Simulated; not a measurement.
**Geometry relaxation, with input and output: C$_{52}$HN (part 1 of 5)**

The run: geometry relaxation of C$_{52}$HN (defect cell, 54 atoms in the cell). Method and program: DFT PBE, scalar-relativistic, plane waves, PAW, spin-polarised.

The structure derives from an entry of the Crystallography Open Database.

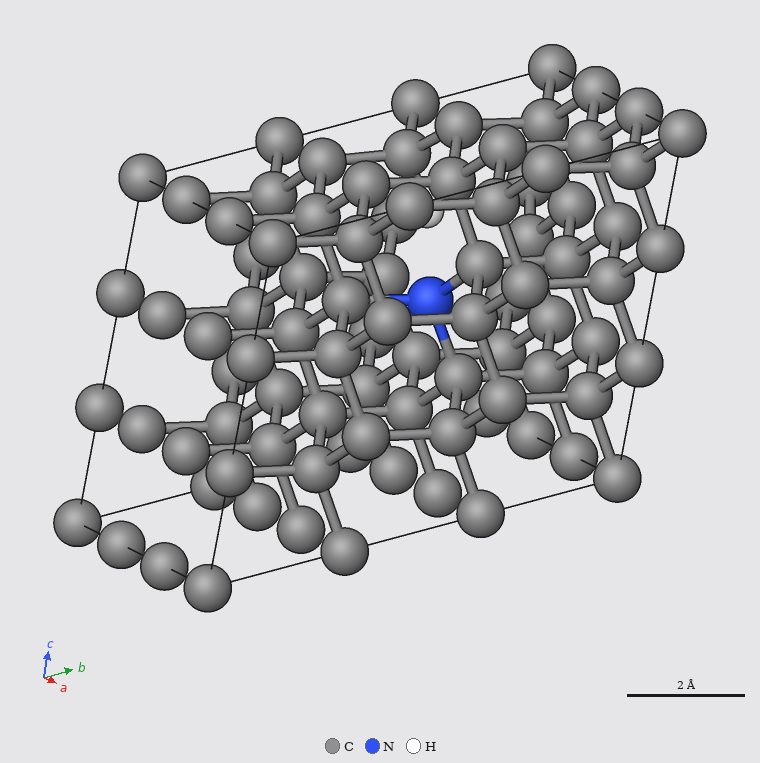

**Figure 1.** The starting structure (ball-and-stick view of the cell of the calculation, seen slightly off an axis). An atom can appear more than once, as a periodic image.

Input:
```yaml
crystal:
  lattice:
    - [-5.3572106033, -5.3572106033, 0.0]
    - [-5.3572106033, 0.0, -5.3572106033]
    - [0.0, -5.3572106033, -5.3572106033]
  atoms:
    - { symbol: C, position: [0.0009998157, 0.6683284994, 0.6655688716] }
    - { symbol: C, position: [0.6693557027, 0.6634240443, 0.6638995934] }
    - { symbol: C, position: [0.33312586, 0.3393699333, 0.6660906119] }
    - { symbol: C, position: [0.0010196535, 0.3328444452, 0.6666229219] }
    - { symbol: C, position: [0.6693549501, 0.3366538539, 0.6639004166] }
    - { symbol: C, position: [0.3331255152, 0.9947444202, 0.6660894028] }
    - { symbol: C, position: [0.001004918, 0.9984299211, 0.6655689] }
    - { symbol: C, position: [0.6656305998, 1.0007488568, 0.6662050564] }
    - { symbol: C, position: [0.3324665153, 0.6681438225, 0.3343989296] }
    - { symbol: C, position: [0.0006917371, 0.666753775, 0.3331026807] }
    - { symbol: C, position: [0.6696201494, 0.66332078, 0.3370709015] }
    - { symbol: C, position: [0.3337463075, 0.3330086221, 0.3335675392] }
    - { symbol: C, position: [0.0006918675, 0.332782234, 0.3331038933] }
    - { symbol: C, position: [0.6664850224, 0.3339475959, 0.3331026749] }
    - { symbol: C, position: [0.3324666651, 0.998320123, 0.3344021447] }
    - { symbol: C, position: [-0.0003389641, 1.00059811, 0.3324755647] }
    - { symbol: C, position: [0.6664844021, 0.999797317, 0.3331027268] }
    - { symbol: C, position: [0.332822428, 0.6652979234, 1.0025478322] }
    - { symbol: C, position: [-0.0004567516, 0.6653874185, 1.0030122765] }
    - { symbol: C, position: [0.6671570656, 0.6670936998, 0.99942487] }
    - { symbol: C, position: [0.332820836, 0.3326610217, 1.0025532618] }
    - { symbol: C, position: [0.0003015954, 0.3340074507, 0.9993301879] }
    - { symbol: C, position: [0.6670953285, 0.3330956053, 1.0000458348] }
    - { symbol: C, position: [0.3330802513, 1.0010454746, 0.998159949] }
    - { symbol: C, position: [0.0003026097, 0.999692343, 0.9993285737] }
    - { symbol: C, position: [0.6671583147, 0.9996563407, 0.9994246139] }
    - { symbol: "N", position: [0.603171, 0.5769366809, 0.5762941083] }
    - { symbol: C, position: [0.2405520702, 0.5836732433, 0.5726215632] }
    - { symbol: C, position: [0.9171837208, 0.5832857811, 0.5827724352] }
    - { symbol: C, position: [0.5826105719, 0.2535872198, 0.582123865] }
    - { symbol: C, position: [0.2500842755, 0.2503595698, 0.5825290186] }
    - { symbol: C, position: [0.9171844246, 0.2500914229, 0.5827718331] }
    - { symbol: C, position: [0.5826095924, 0.915012187, 0.5821240474] }
    - { symbol: C, position: [0.240554305, 0.936486146, 0.5726209359] }
    - { symbol: C, position: [0.9154402466, 0.9178287715, 0.5822365566] }
    - { symbol: C, position: [0.5829577433, 0.5829483264, 0.2521322514] }
    - { symbol: C, position: [0.2506070804, 0.5835761067, 0.2494320968] }
    - { symbol: C, position: [0.9167056996, 0.5834321716, 0.2497608632] }
    - { symbol: C, position: [0.5834610153, 0.2498859803, 0.2500992235] }
    - { symbol: C, position: [0.250606595, 0.2497137037, 0.249435741] }
    - { symbol: C, position: [0.916706833, 0.2503916288, 0.2494121341] }
    - { symbol: C, position: [0.5829571183, 0.9152940656, 0.2521326102] }
    - { symbol: C, position: [0.2494843751, 0.9177931565, 0.2482627111] }
    - { symbol: C, position: [0.9167071411, 0.9168216229, 0.2494111763] }
    - { symbol: C, position: [0.5829356657, 0.5822317366, 0.9160485801] }
    - { symbol: C, position: [0.2446243649, 0.577777119, 0.933149232] }
    - { symbol: C, position: [0.9176093825, 0.5834936553, 0.9165285864] }
    - { symbol: C, position: [0.5829352134, 0.2521163821, 0.9160494568] }
    - { symbol: C, position: [0.2498771892, 0.2520200224, 0.916049878] }
    - { symbol: C, position: [0.9172933495, 0.2497806308, 0.9164766399] }
    - { symbol: C, position: [0.5831098721, 0.9171311188, 0.9159603108] }
    - { symbol: C, position: [0.2498778152, 0.9153853114, 0.91604649] }
    - { symbol: C, position: [0.9176119887, 0.9156992867, 0.9165264972] }
    - { symbol: H, position: [0.3036987039, 0.6353438905, 0.7589111279], spin: 2.0 }
  host:
    lattice:
      - [0.0, 1.7857368678, 1.7857368678]
      - [1.7857368678, 0.0, 1.7857368678]
      - [1.7857368678, 1.7857368678, 0.0]
    atoms:
      - { symbol: C, position: [0.0, 0.0, 0.0] }
      - { symbol: C, position: [0.25, 0.25, 0.25] }
basis:
  ecutwfc: 420
  xc_grid: 2
kpoints:
  mp_grid: { grid: [2, 2, 2], shift: [0.0, 0.0, 0.0] }
hamiltonian:
  xc: pbe
scf:
  occupations: { method: gaussian, width: 0.01 }
output:
  forces: true
  stress: false
  eigenvalues: true
  populations: true
  charged_corrections: { defect_position: [0.33333333, 0.66666667, 0.66666667] }
  write_density: true
  write_potential: true
  elf: true
  volumetric_format: npy
magnetization:
  spin_polarized: true
relax:
  adjacent_minimum: "off"
  f_tol: 0.025
  max_steps: 60
```

Launched with:
```bash
dft run input.yaml --threads 8 --pin off --max-ram 22528MiB --backend cpu --events-out ev --progress --plain --runs-dir out
```

The program's output:
```
Engine: dft, aarch64-unknown-linux-gnu
Pseudopotentials: kind: paw
Pseudopotential: C, paw, valence charge 4, recommended cutoff 420 eV (normal), C.paw
Pseudopotential: N, paw, valence charge 5, recommended cutoff 420 eV (normal), N.paw
Pseudopotential: H, paw, valence charge 1, recommended cutoff 420 eV (normal), H.paw
Functional definition: PBE
  parameter kappa = 0.804
  parameter beta = 0.06672455060314922
  exchange = pbe_x(kappa = kappa, mu = beta*pi^2/3)
  correlation = pbe_c(beta = beta)
Crystal: 54 atoms, lattice volume = 307.501 Å³
Basis set: ecut = 420 eV, 5985 PW (Γ), exchange–correlation on 108×108×108 points (8 copies of the dense FFT grid, shifted against one another)
Bands: 162, of which v1, the nominal top of the filled ones, is band 107 counted from 1 (106 counted from 0)
Symmetry: 1 space group operations
Space group: P1 (ITA 1), of the structure as read, at distance tolerance 6.7e-5 Å
Magnetic group: BNS 1.1 (UNI 1), of the structure as read, at distance tolerance 6.7e-5 Å
k-points: 8
Non-local potential: C, projectors of the file, l = 0: 2, l = 1: 2, l = 2: 1
Non-local potential: N, projectors of the file, l = 0: 2, l = 1: 2, l = 2: 1
Non-local potential: H, projectors of the file, l = 0: 2, l = 1: 1
PAW form: soft (Blöchl's): semilocal exchange-correlation on the pseudo side does not see the compensation charge
PAW one-centre angular grid: C, 110 points (default); XC on 64 Gauss nodes
PAW one-centre angular grid: N, 110 points (default); XC on 64 Gauss nodes
PAW one-centre angular grid: H, 110 points (default); XC on 64 Gauss nodes
Initial density: superposition of atomic densities (chi_scale 0.1, normalization cell, long waves kept (reshape's long-wave potential 0.19 eV rms))
Starting moments: Σ|m| = 2 μB on 1 of 54 sites
Initial wavefunctions: pseudopotential atomic-orbital guess
Functional: x = pbe(κ = 0.804, μ = 0.2195149727645171), c = pbe(β = 0.06672455060314922)
```

Cost: the PBE relaxation behind this (54 atoms in its input) took 69 s on 8 threads of Arm Neoverse V2, with a peak memory of 2.3 GiB. The machine was shared, so the time is rough. The program was a development build.
